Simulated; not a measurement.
## Carriers in PbSe

Wanted: the gap, valleys, effective masses and constant-relaxation-time transport of PbSe.

Program: an electronic-structure code. Level of theory: DFT r2SCAN, scalar-relativistic, plane waves, PAW; PAW set soft_1. Results are calculated unless marked as measured.

Experimental background.

For PbSe, cubic rock salt (undoped, melt-grown polycrystalline PbSe, 300 K), “Multiple valence bands convergence and strong phonon scattering lead to high thermoelectric performance in p-type PbSe” (2022, pmc:9296461) gives, by infrared diffuse reflectance: band gap (optical gap from Kubelka-Munk analysis) about 0.24 eV [optical gap from Kubelka-Munk diffuse reflectance of a polycrystalline sample …].

## Step 1: Starting point

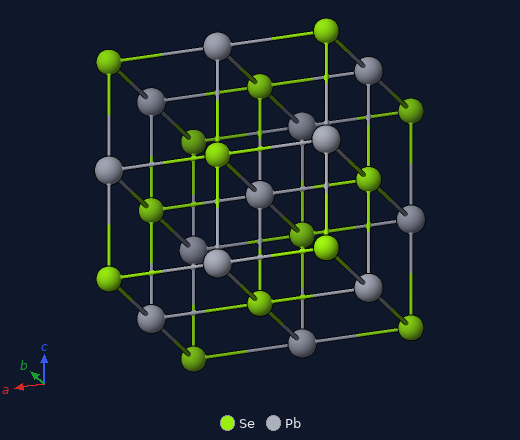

The cell as given, from a free direction (selenium green, lead light grey). This picture shows the conventional cell, with its axes. Some periodic images of atoms are drawn too.

## Step 2: A first look on a coarse mesh

A cheap first run: it tells metal from semiconductor and sets the mesh and the occupations of what follows.

Input file input.yaml:

```yaml
crystal:
  lattice:
    - [0.0, 3.062, 3.062]
    - [3.062, 0.0, 3.062]
    - [3.062, 3.062, 0.0]
  atoms:
    - { symbol: Se, position: [0.0, 0.0, 0.0] }
    - { symbol: Pb, position: [0.5, 0.5, 0.5] }
kpoints:
  mp_grid: { grid: [6, 6, 6] }
hamiltonian:
  xc: r2scan
  pseudopotentials: { kind: paw, paw: { folder: soft_1 } }
scf:
  occupations: { method: gaussian, width: 0.1 }
output:
  forces: true
  stress: true
  eigenvalues: true
```

The run is started by

```bash
> dft run input.yaml --threads 4 --pin off --max-ram 9216MiB --backend cpu --events-out ev --progress --plain --runs-dir out
```

Numbers of over 12 decimals in the logs are rounded to 6 here.

Output:

```text
Engine: dft, x86_64-unknown-linux-gnu
Pseudopotentials: kind: paw
Pseudopotential: Se, paw, valence charge 16, recommended cutoff 500 eV (meta_gga), soft_1/Se.paw
Pseudopotential: Pb, paw, valence charge 14, recommended cutoff 500 eV (meta_gga), soft_1/Pb.paw
Functional definition: r2SCAN
  parameter k0 = 0.174
  parameter k1 = 0.065
  parameter a1 = 4.9479
  exchange = r2scan_x(k0 = k0, k1 = k1, a1 = a1)
  correlation = r2scan_c
Crystal: 2 atoms, lattice volume = 57.418 Å³
Basis set: ecut = 500 eV, 1459 PW (Γ), exchange–correlation on 128×128×128 points (64 copies of the dense FFT grid, shifted against one another)
Bands: 19, of which v1, the nominal top of the filled ones, is band 15 counted from 1 (14 counted from 0)
Symmetry: 48 space group operations
Space group: Fm-3m (ITA 225), of the structure as read, at distance tolerance 3.9e-5 Å
k-points: 16 of 216
Non-local potential: Se, projectors of the file, l = 0: 2, l = 1: 2, l = 2: 3, l = 3: 1
Non-local potential: Pb, projectors of the file, l = 0: 2, l = 1: 2, l = 2: 2, l = 3: 1
PAW form: soft (Blöchl's): semilocal exchange-correlation on the pseudo side does not see the compensation charge
PAW frozen core: Se, regenerated for the run's functional (the file was generated under x = pbe(κ = 0.804, μ = 0.219515), c = pbe(β = 0.066725))
PAW frozen core: Pb, regenerated for the run's functional (the file was generated under x = pbe(κ = 0.804, μ = 0.219515), c = pbe(β = 0.066725))
PAW one-centre angular grid: Se, 590 points (default); XC on 160 Gauss nodes
PAW one-centre angular grid: Pb, 590 points (default); XC on 160 Gauss nodes
Initial density: superposition of atomic densities (chi_scale 0.1, normalization cell, long waves kept (reshape's long-wave potential 0.00 eV rms))
Initial wavefunctions: pseudopotential atomic-orbital guess
Functional: x = r2scan, c = r2scan; τ floored in thin density (d = 2e-4 eV/Å³)
iter 1 solved again at ethr=1.83e-3 eV; its pass at ethr=3.10e-3 eV (dr2=5.48e-1 eV) is discarded
SCF iter   1: F=—  HF=-17402.467715 eV  |F-HF|=—  |Δ(HF+E_count)|=         —  Δρ=2.46e-2  dr2=5.47e-1  dr2_τ=9.11e-3  ethr=1.83e-3  ⟨swp⟩=1.0  Hψ=2001  notcnv=0
preconditioner: auto → none  [insulator: Δε(μ)=0.704 eV  Ē_g=16.047 eV  σ=0.100 eV  W_gap=1.00  n_scr=14 (ndim 8)  ℏωp=21.9 eV  f_vac=0.000  D(μ)=0.00/eV (n_scr^D=0)  ε∞_Penn≈2.9]
SCF iter   2: F=—  HF=-17402.394933 eV  |F-HF|=—  |Δ(HF+E_count)|=   7.28e-2  Δρ=1.04e-2  dr2=5.30e-2  dr2_τ=5.78e-3  ethr=1.82e-3  ⟨swp⟩=2.8  Hψ=481  notcnv=0
SCF iter   3: F=—  HF=-17402.396706 eV  |F-HF|=—  |Δ(HF+E_count)|=   1.77e-3  Δρ=4.75e-3  dr2=1.26e-2  dr2_τ=3.00e-4  ethr=1.77e-4  ⟨swp⟩=2.0  Hψ=736  notcnv=0
SCF iter   4: F=—  HF=-17402.399615 eV  |F-HF|=—  |Δ(HF+E_count)|=   2.91e-3  Δρ=1.01e-3  dr2=3.68e-4  dr2_τ=1.95e-5  ethr=4.21e-5  ⟨swp⟩=2.0  Hψ=384  notcnv=0
SCF iter   5: F=—  HF=-17402.399809 eV  |F-HF|=—  |Δ(HF+E_count)|=   1.94e-4  Δρ=2.08e-4  dr2=9.19e-6  dr2_τ=6.37e-7  ethr=1.23e-6  ⟨swp⟩=2.0  Hψ=533  notcnv=0
SCF iter   6: F=—  HF=-17402.399813 eV  |F-HF|=—  |Δ(HF+E_count)|=   3.60e-6  Δρ=3.70e-5  dr2=7.31e-7  dr2_τ=4.00e-8  ethr=3.06e-8  ⟨swp⟩=2.0  Hψ=544  notcnv=0
SCF iter   7: F=-17402.399812 eV  HF=-17402.399813 eV  |F-HF|=3.37e-8  |Δ(HF+E_count)|=   9.65e-8  Δρ=8.24e-6  dr2=5.25e-8  dr2_τ=1.58e-9  ethr=3.33e-10  ⟨swp⟩=6.9  Hψ=1548  notcnv=0
SCF 1 converged in 7 iterations: F = -17402.399812 eV  dr2 = 5.25e-8
  greatest PAW one-centre occupation: 1.000 electrons in one spin orbital (limit 2), on the Se atom at site 0 (counted from 0), in its partial waves of l = 2
SCF converged after 7 iterations
Free energy (F): -17402.399812 eV
Harris-Foulkes:  -17402.399813 eV  (|F-HF|=3.37e-8)
Internal energy: -17402.399812 eV  (E = F + TS)
E sigma→0 (E₀):  -17402.399812 eV
Entropy (-TS):   -0.000000 eV (-0.000 meV/atom)
Fermi energy:    9.082325 eV
--- Per-component energies (eV) ---
  E_band       = -449.380500
  E_kinetic    = 402.945622
  E_local      = -3724.024017  (includes V_loc(G=0)·N_el)
  E_nonlocal   = -48.662527
  E_hartree    = 1813.797043
  E_xc         = -275.952614
  E_vxc        = -250.208976  (∫ρ·V_xc dr)
  E_paw        = -12559.324401  (= ΣΔE_a)
  E_vpaw       = -472.668248  (= ΣTr[D̂ρ^β])
  E_aug_tail   = -0.000029  (compensation charges beyond the density's cutoff)
  E_vtau       = 15.651623  (kinetic-family band-sum trace: ∫τ·v_τ [+ j·A + Jᵃ·Aᵃ] dr)
  E_ewald      = -3010.379432
  E_core_change = -0.799458  (= ΣΔE_core)
  E_smearing   = -0.000000  (= −TS)
  E_closure    = 0.000000  (closes the sum)
  Σ components = -17402.399812   (vs F -17402.399812, Δ=0.00e0)
--- Forces (eV/Å), atoms counted from 1 ---
  atom   1  Se    -0.00000000     0.00000000    -0.00000000
  atom   2  Pb     0.00000000     0.00000000     0.00000000
  max |Σ_I F_I| component: 5.34e-29 eV/Å
--- Stress (GPa, compression-positive) ---
        1.395056       0.000000      -0.000000
        0.000000       1.395056       0.000000
       -0.000000      -0.000000       1.395056
  P = ⅓ Tr σ = 1.3951 GPa (13.951 kbar)
--- Band table (eV; the first three rows and the last of 16) ---
  k-point 0: bands = [... 11 lower, 2.4392, 6.7592, 6.7592, 6.7592, 13.8258, 13.8258, 13.8258, 15.7481]
  k-point 1: bands = [... 11 lower, 1.7058, 6.8363, 6.8363, 7.2874, 12.2226, 12.7344, 12.7344, 15.5292]
  k-point 2: bands = [... 11 lower, 0.4007, 7.0392, 7.0392, 8.1438, 10.3836, 11.3056, 11.3056, 16.3264]
  k-point 15: bands = [... 11 lower, 0.7069, 4.0033, 4.8610, 7.0662, 12.0274, 13.4964, 14.6600, 15.7647]
```

It took 3.2 s on 4 threads of Intel Xeon at 2.50GHz (Skylake/Cascade Lake), shared host; peak memory 0.49 GiB; 8.6 s of CPU time.

Numbers from this step:

```yaml
free_energy: -17402.3998 eV
pressure: 1.395 GPa
energy_per_atom: -8701.1999 eV
volume_per_atom: 28.71 Å³/atom
vbm_k: 0, 0, -0.5
cbm_k: 0, 0, -0.5
gap_on_the_ground_state_mesh: 0.5862 eV
direct_gap_on_the_ground_state_mesh: 0.5862 eV
```

The cell starts compressed (1.4 GPa), and the mesh shows a gap of 0.59 eV.

## Step 3: Relaxation

Gaps and masses hang on the geometry, which is therefore relaxed at this level first.

input.yaml, the sections that differ from step 2:

```yaml
kpoints:
  mp_grid: { grid: [8, 8, 8] }
scf:
  occupations: { method: gaussian, width: 0.02 }
relax:
  adjacent_minimum: "off"
  f_tol: 0.005
  max_steps: 80
  cell: { stress_tol: 0.05 }
# crystal, hamiltonian, output: as in step 2
```

Output:

```text
[...]
Crystal: 2 atoms, lattice volume = 57.418 Å³
Basis set: ecut = 500 eV, 1459 PW (Γ), exchange–correlation on 128×128×128 points (64 copies of the dense FFT grid, shifted against one another)
Bands: 19, of which v1, the nominal top of the filled ones, is band 15 counted from 1 (14 counted from 0)
Symmetry: 48 space group operations
[...]
k-points: 29 of 512
[...]
SCF iter   7: F=-17402.397828 eV  HF=-17402.397828 eV  |F-HF|=3.69e-8  |Δ(HF+E_count)|=   1.89e-7  Δρ=8.57e-6  dr2=5.83e-8  dr2_τ=1.74e-9  ethr=3.33e-10  ⟨swp⟩=6.9  Hψ=2731  notcnv=0
SCF 1 converged in 7 iterations: F = -17402.397828 eV  dr2 = 5.83e-8
[...]
relax step   1: F+E_penalty+E_count = -17402.39782767 eV  Δ(F+E_penalty+E_count) = +0.000e0 eV  max|allowed force component| = 7.596e-29 eV/Å  Δτ_max = 0.0000 Å  P = +1.420 GPa  Ω = 57.418 Å³  (7 SCF iters, dr2 threshold 1.00e-7 eV, accepted)
Crystal: 2 atoms, lattice volume = 59.759 Å³
Basis set: ecut = 500 eV, 1471 PW (Γ), exchange–correlation on 128×128×128 points (64 copies of the dense FFT grid, shifted against one another)
[...]
SCF iter   7: F=-17402.402408 eV  HF=-17402.402408 eV  |F-HF|=5.81e-8  |Δ(HF+E_count)|=   7.19e-8  Δρ=1.19e-5  dr2=1.43e-7  dr2_τ=2.36e-9  ethr=6.67e-10  ⟨swp⟩=5.9  Hψ=2406  notcnv=0
SCF 2 converged in 7 iterations: F = -17402.402408 eV  dr2 = 1.43e-7
relax step   2: F+E_penalty+E_count = -17402.40240801 eV  Δ(F+E_penalty+E_count) = -4.580e-3 eV  max|allowed force component| = 2.731e-29 eV/Å  Δτ_max = 0.0000 Å  P = -0.697 GPa  Ω = 59.759 Å³  energy of the carried Pulay correction = -1.467e-4 eV  (7 SCF iters, dr2 threshold 2.00e-7 eV, accepted)
Crystal: 2 atoms, lattice volume = 58.968 Å³
[...]
SCF iter   6: F=-17402.404279 eV  HF=-17402.404279 eV  |F-HF|=3.35e-8  |Δ(HF+E_count)|=   2.97e-7  Δρ=7.78e-6  dr2=6.72e-8  dr2_τ=1.11e-9  ethr=6.67e-10  ⟨swp⟩=3.2  Hψ=1903  notcnv=0
SCF 3 converged in 6 iterations: F = -17402.404279 eV  dr2 = 6.72e-8
relax step   3: F+E_penalty+E_count = -17402.40427883 eV  Δ(F+E_penalty+E_count) = -1.871e-3 eV  max|allowed force component| = 6.761e-29 eV/Å  Δτ_max = 0.0000 Å  P = -0.032 GPa  Ω = 58.968 Å³  energy of the carried Pulay correction = -9.779e-5 eV  (6 SCF iters, dr2 threshold 2.00e-7 eV, accepted)
[...]
SCF iter   5: F=-17402.404387 eV  HF=-17402.404387 eV  |F-HF|=5.82e-11  |Δ(HF+E_count)|=   5.09e-9  Δρ=2.94e-7  dr2=1.86e-11  dr2_τ=2.92e-12  ethr=1.00e-12  ⟨swp⟩=6.0  Hψ=2487  notcnv=0
SCF 4 converged in 5 iterations: F = -17402.404387 eV  dr2 = 1.86e-11
relax step   4: F+E_penalty+E_count = -17402.40438659 eV  Δ(F+E_penalty+E_count) = -1.078e-4 eV  max|allowed force component| = 5.052e-29 eV/Å  Δτ_max = 0.0000 Å  P = -0.030 GPa  Ω = 58.968 Å³  stress off target by 3.04e-2 GPa  SCF on the basis re-selected at this cell (its energy is not comparable with the rows above)  (5 SCF iters)
basis re-selected at this cell: Δ(F+E_penalty+E_count) = -1.078e-4 eV, ΔP = +0.002 GPa vs the last step (what re-selecting the basis moved, of the pressure what is left beyond the Pulay correction that the steps carried, after the strain that the cell walked since its last selection, with what the two solves' SCF thresholds leave and, on support functions, any second-order correction that the steps lacked; it is no m [...]
SCF converged after 5 iterations
Free energy (F): -17402.404387 eV
[...]
Internal energy: -17402.404387 eV  (E = F + TS)
E sigma→0 (E₀):  -17402.404387 eV
Fermi energy:    8.670694 eV
[...]
--- Stress (GPa, compression-positive) ---
       -0.030366      -0.000000      -0.000000
       -0.000000      -0.030366      -0.000000
       -0.000000      -0.000000      -0.030366
  P = ⅓ Tr σ = -0.0304 GPa (-0.304 kbar)
--- Band table (eV; the first three rows and the last of 29) ---
  k-point 0: bands = [... 11 lower, 1.9611, 6.4582, 6.4582, 6.4582, 13.3334, 13.3334, 13.3334, 15.3756]
  k-point 1: bands = [... 11 lower, 1.5600, 6.4996, 6.4996, 6.7482, 12.2958, 12.6680, 12.6680, 15.1664]
  k-point 2: bands = [... 11 lower, 0.6804, 6.6188, 6.6188, 7.3355, 10.8036, 11.5465, 11.5465, 15.3501]
  k-point 28: bands = [... 11 lower, 0.2308, 4.1806, 4.1806, 7.5286, 10.5470, 13.6377, 13.6377, 16.4918]
--- Relaxed structure (3 steps of the walk, 3 accepted, 1 SCFs on fresh bases) ---
  F+E_penalty+E_count = -17402.40438659 eV   max|allowed force component| = 5.052e-29 eV/Å   (the final SCF, on the basis selected at the relaxed cell)
  cell:  # Å, volume = 58.9677 Å³
    - [0, 3.089310, 3.089310]
    - [3.089310, 0, 3.089310]
    - [3.089310, 3.089310, 0]
  atoms:
    - { symbol: Se, position: [0, 0, 0] }
    - { symbol: Pb, position: [0.5, 0.5, 0.5] }
```

Wall time 16 s (4 threads); peak memory 0.54 GiB; 45 s of CPU time.

Step by step:

| step | energy less that of the first step (eV) | largest force component (eV/Å) | pressure (GPa) | volume (Å³) |
| --- | --- | --- | --- | --- |
| 1 | 0.0000 | 0.0000 | 1.42 | 57.42 |
| 2 | -0.0046 | 0.0000 | -0.70 | 59.76 |
| 3 | -0.0065 | 0.0000 | -0.03 | 58.97 |
| 4* | -0.0066 | 0.0000 | -0.03 | 58.97 |

Relaxation steps marked * repeat the geometry before them on a plane-wave basis chosen anew for their cell, so energy and pressure can jump there.

The run keeps the 48 symmetry operations that it works with, so distortions that break them were not tested.

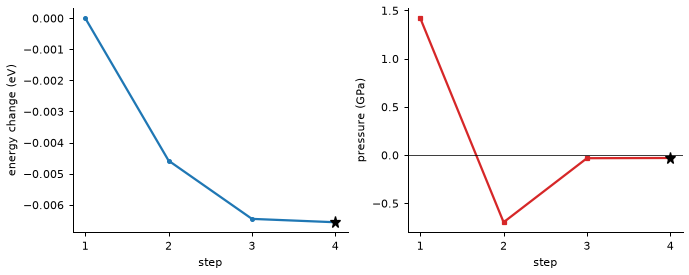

Energy and pressure along the relaxation. Stars mark steps on a basis chosen anew.

| conventional cell, symmetrised | before | after | change |
| --- | --- | --- | --- |
| a (Å) | 6.124 | 6.179 | +0.9 % |
| b (Å) | 6.124 | 6.179 | +0.9 % |
| c (Å) | 6.124 | 6.179 | +0.9 % |
| volume (Å³/atom) | 28.71 | 29.48 | +2.7 % |

The relaxed structure:

```cif
data_structure
_symmetry_space_group_name_H-M 'P 1'
_symmetry_Int_Tables_number 1
_cell_length_a 4.3689
_cell_length_b 4.3689
_cell_length_c 4.3689
_cell_angle_alpha 60.000
_cell_angle_beta 60.000
_cell_angle_gamma 60.000
_cell_volume 58.97
loop_
_atom_site_label
_atom_site_type_symbol
_atom_site_fract_x
_atom_site_fract_y
_atom_site_fract_z
_atom_site_occupancy
Se1 Se 0.00000 0.00000 0.00000 1
Pb2 Pb 0.50000 0.50000 0.50000 1
```

This step gave:

```yaml
free_energy: -17402.4044 eV
pressure: -0.03037 GPa
energy_per_atom: -8701.2022 eV
volume_per_atom: 29.48 Å³/atom
gap_on_the_ground_state_mesh: 0.6742 eV
direct_gap_on_the_ground_state_mesh: 0.6742 eV
```

The relaxation ends with a pressure of -0.03 GPa.

## Step 4: Tighter thresholds

The runs that follow take small differences, which need a base closer to rest than an ordinary relaxation gives.

input.yaml, the sections that differ from step 3:

```yaml
crystal:
  lattice:
    - [0.0, 3.0893100056, 3.0893100056]
    - [3.0893100056, 0.0, 3.0893100056]
    - [3.0893100056, 3.0893100056, 0.0]
  atoms:
    - { symbol: Se, position: [0.0, 0.0, 0.0] }
    - { symbol: Pb, position: [0.5, 0.5, 0.5] }
scf:
  occupations: { method: fixed }
relax:
  adjacent_minimum: "off"
  f_tol: 0.001
  max_steps: 60
  cell: { stress_tol: 0.01 }
# kpoints, hamiltonian, output: as in step 3
```

Output:

```text
[...]
Crystal: 2 atoms, lattice volume = 58.968 Å³
Basis set: ecut = 500 eV, 1459 PW (Γ), exchange–correlation on 128×128×128 points (64 copies of the dense FFT grid, shifted against one another)
Bands: 19, of which v1, the nominal top of the filled ones, is band 15 counted from 1 (14 counted from 0)
Symmetry: 48 space group operations
[...]
k-points: 29 of 512
[...]
k-point 28: bands = [... 11 lower, 0.2381, 4.1856, 4.1856, 7.5369, 10.5560, 13.6477, 13.6477, 16.5024]
--- Relaxed structure (3 steps of the walk, 3 accepted, 1 SCFs on fresh bases) ---
[...]
cell:  # Å, volume = 58.9329 Å³
    - [0, 3.088702, 3.088702]
    - [3.088702, 0, 3.088702]
    - [3.088702, 3.088702, 0]
  atoms:
    - { symbol: Se, position: [0, 0, 0] }
    - { symbol: Pb, position: [0.5, 0.5, 0.5] }
[key lines of the parts left out:]
SCF converged after 4 iterations
Free energy (F): -17402.404390 eV
Fermi energy:    8.343526 eV
P = ⅓ Tr σ = -0.0000 GPa (-0.000 kbar)
```

Run time: 14 s. Hardware: 4 threads; peak memory 0.55 GiB; 43 s of CPU time.

Little changed from the start: no atom moved by 0.005 Å and no cell edge by 0.1 %.

Numbers from this step:

* pressure: -1.27e-5 GPa
* volume per atom: 29.47 Å³/atom
* gap on the ground-state mesh: 0.6723 eV
* direct gap on the ground-state mesh: 0.6723 eV

## Step 5: Bands over the whole zone

Transport needs the bands over the whole zone. They are solved at fixed density on 16×16×16 points, with empty bands.

Input file input.yaml:

```yaml
crystal:
  lattice:
    - [0.0, 3.0887023307, 3.0887023307]
    - [3.0887023307, 0.0, 3.0887023307]
    - [3.0887023307, 3.0887023307, 0.0]
  atoms:
    - { symbol: Se, position: [0.0, 0.0, 0.0] }
    - { symbol: Pb, position: [0.5, 0.5, 0.5] }
kpoints:
  mp_grid: { grid: [8, 8, 8] }
  band_path:
    path:
      - [[0.0, 0.0, 0.0], [0.5, 0.0, 0.5], [0.625, 0.25, 0.625]]
      - [[0.375, 0.375, 0.75], [0.0, 0.0, 0.0], [0.5, 0.5, 0.5], [0.5, 0.25, 0.75], [0.5, 0.0, 0.5]]
    npoints: 8
hamiltonian:
  xc: r2scan
  pseudopotentials: { kind: paw, paw: { folder: soft_1 } }
scf:
  occupations: { method: gaussian, width: 0.01 }
  n_extra_bands: 8
output:
  eigenvalues: true
  boltztrap: { nscf_kmesh: [16, 16, 16] }
checkpoint:
  read: start.run
  write: ck
  compress: false
  write_wavefunctions: false
  write_every: 100000
```

Output:

```text
[...]
Crystal: 2 atoms, lattice volume = 58.933 Å³
Basis set: ecut = 500 eV, 1459 PW (Γ), exchange–correlation on 128×128×128 points (64 copies of the dense FFT grid, shifted against one another)
Bands: 23, of which v1, the nominal top of the filled ones, is band 15 counted from 1 (14 counted from 0)
Symmetry: 48 space group operations
[...]
k-points: 29 of 512
[...]
SCF iter   2: F=-17402.404390 eV  HF=-17402.404390 eV  |F-HF|=7.28e-12  |Δ(HF+E_count)|=   7.90e-9  Δρ=1.08e-7  dr2=6.19e-12  dr2_τ=1.51e-12  ethr=1.00e-12  ⟨swp⟩=5.8  Hψ=2528  notcnv=0
SCF 1 converged in 2 iterations: F = -17402.404390 eV  dr2 = 6.19e-12
[...]
NSCF: frozen V_eff on 50 k-points
[...]
SCF converged after 2 iterations
Free energy (F): -17402.404390 eV
[...]
Internal energy: -17402.404390 eV  (E = F + TS)
E sigma→0 (E₀):  -17402.404390 eV
Fermi energy:    8.679701 eV
[...]
--- Band table (eV; the first three rows and the last of 29) ---
  k-point 0: bands = [... 11 lower, 1.9716, 6.4648, 6.4648, 6.4648, 13.3442, 13.3442, 13.3442, 15.3838, ... 4 higher]
  k-point 1: bands = [... 11 lower, 1.5696, 6.5063, 6.5063, 6.7555, 12.3058, 12.6780, 12.6780, 15.1748, ... 4 higher]
  k-point 2: bands = [... 11 lower, 0.6884, 6.6256, 6.6256, 7.3440, 10.8128, 11.5555, 11.5555, 15.3588, ... 4 higher]
  k-point 28: bands = [... 11 lower, 0.2381, 4.1856, 4.1856, 7.5369, 10.5560, 13.6477, 13.6477, 16.5024, ... 4 higher]
```

Run time: 9.6 s. Hardware: 4 threads; peak memory 0.51 GiB.

The electronic bands at the labelled points (eV, zero at the Fermi level of the run; v1 is the highest filled band, c1 the lowest empty one):

| point | v3 | v2 | v1 | c1 | c2 | c3 | c4 |
| --- | --- | --- | --- | --- | --- | --- | --- |
| Γ | -2.21 | -2.21 | -2.21 | 4.67 | 4.67 | 4.67 | 6.70 |
| X | -5.23 | -3.53 | -3.53 | 3.82 | 5.57 | 5.57 | 6.04 |
| U | -4.83 | -3.03 | -2.67 | 3.37 | 3.95 | 5.43 | 5.94 |
| jump to K | -4.83 | -3.03 | -2.67 | 3.37 | 3.95 | 5.43 | 5.94 |
| Γ | -2.21 | -2.21 | -2.21 | 4.67 | 4.67 | 4.67 | 6.70 |
| L | -1.82 | -1.82 | -0.34 | 0.34 | 1.66 | 1.66 | 8.73 |
| W | -4.49 | -4.49 | -1.14 | 1.88 | 4.97 | 4.97 | 7.82 |
| X | -5.23 | -3.53 | -3.53 | 3.82 | 5.57 | 5.57 | 6.04 |

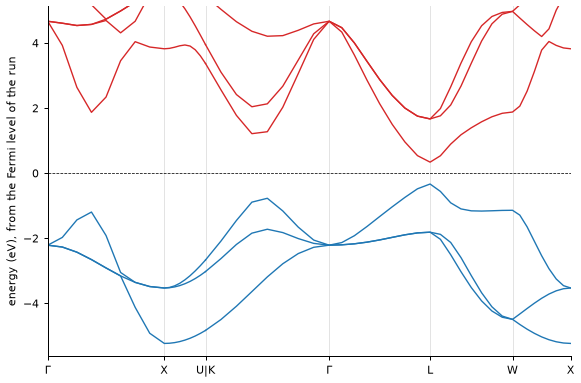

Electronic bands along the path; lines of filled and empty bands in two colours.

The path shows a direct gap of 0.67 eV (valence top at L, conduction bottom at L).

(Part 1 of 2 ends here.)

[Launcher and loader lines and one remark on files are left out of these logs.]

[Logs are printed without paths, hosts, clocks, repeated set-up lines and the standing remarks that a program may print on its own settings, such as how far it seeks lower states.]

[Hosts, paths, dates, database ids (printed as entryN), source tags and the programs' standing remarks are cut or masked in the printed files.]
